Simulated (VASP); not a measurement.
# NiPS₃: which moments are parallel?

NiPS₃ (space group C2/m, No. 12). Collinear spins, PBEsol+U in VASP. Red arrows stand for moments up, blue ones for moments down; the arrows' direction in space is only a way to draw them. Other atoms are drawn small. Thin lines mark a cell that repeats in the calculation.

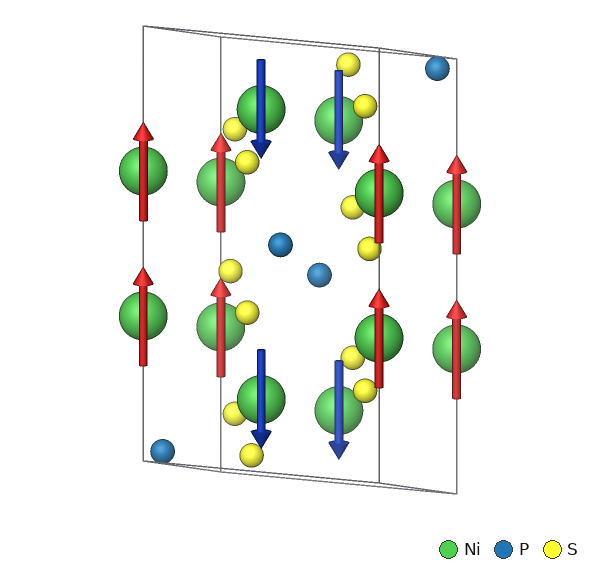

The Ni atoms carry 1.55 μB each, as VASP attributes them to the atoms. Counted once each, as many moments point up as down, so the order is antiferromagnetic; the picture shows some atoms more than once. Seen from any one Ni atom, of the 3 Ni at 3.36 Å, 1 is parallel and 2 antiparallel; of the 6 Ni at 5.82 Å, 2 are parallel and 4 antiparallel; all three Ni at 6.72 Å are parallel. One run doesn't tell whether another order has a lower energy.

Run time: 4.6 min on 4 MPI ranks of Intel Xeon 6975P-C (Granite Rapids), shared host (VASP, SCF, PBEsol+U, spin-polarised, NiPS3, 20 atoms, k-mesh 6×3×4, cutoff 350 eV).
